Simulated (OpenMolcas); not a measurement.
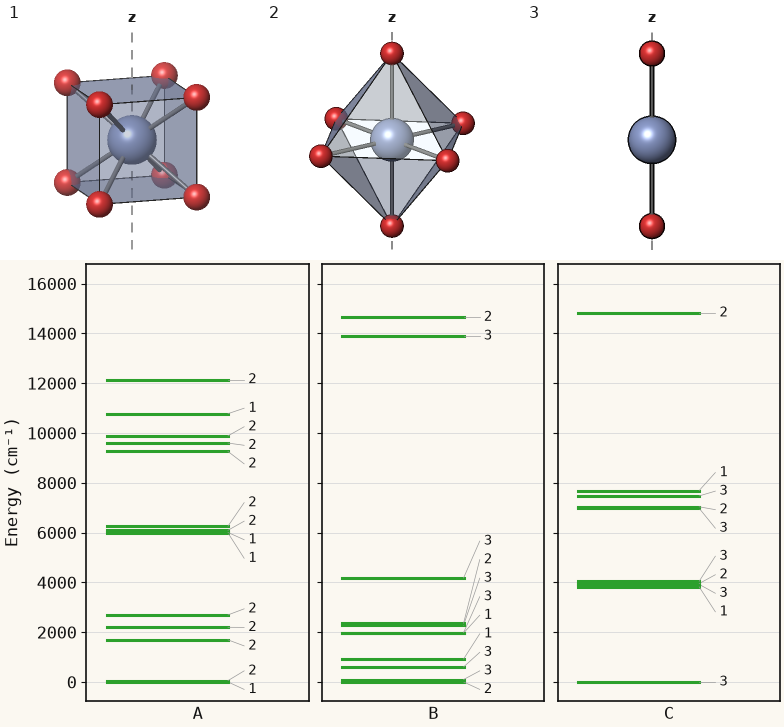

Cr⁴⁺ (3d²) among point charges in three arrangements (top) and its lowest levels in each (bottom, numbers are degeneracies). The calculation used state-averaged SS-CASPT2, IPEA shift 0.25, imaginary shift 0.1 hartree, closed shells 3s 3p correlated, active space 2 electrons in the shell 3d, basis ANO-RCC-VDZP, DKH2 scalar Hamiltonian, spin-orbit coupling by RASSI with atomic mean-field integrals (OpenMolcas).

(1) 8 point charges of −1.6 e at 1.79 Å, arranged as: cube (Oh)
(2) 6 point charges of −1.2 e at 2.06 Å, arranged as: octahedron (Oh)
(3) 2 point charges of −3 e at 1.87 Å, arranged as: linear (D∞h)

> Match the level schemes to the arrangements.

A is (3). The ground level is non-degenerate, 100 % from states of spin multiplicity 3. The next level lies at 53 cm⁻¹. B is (2). The ground level is E, doubly degenerate, 100 % from states of spin multiplicity 3. Its principal g values are all close to zero. The next level lies at 97 cm⁻¹ (T₂). C is (1). The ground level is T₂, 3-fold degenerate, 100 % from states of spin multiplicity 3. The next level lies at 3,820 cm⁻¹ (A₂).

Caveat: point charges lack covalency, field too small at true ligand charges.

Run times: 3 timed runs behind this took 1.4 to 1.5 s of wall time each, on one thread (processor not recorded). Launch command: `OMP_NUM_THREADS=1 MOLCAS_MEM=1689 MOLCAS_PROJECT=a pymolcas a.inp > a.log`.
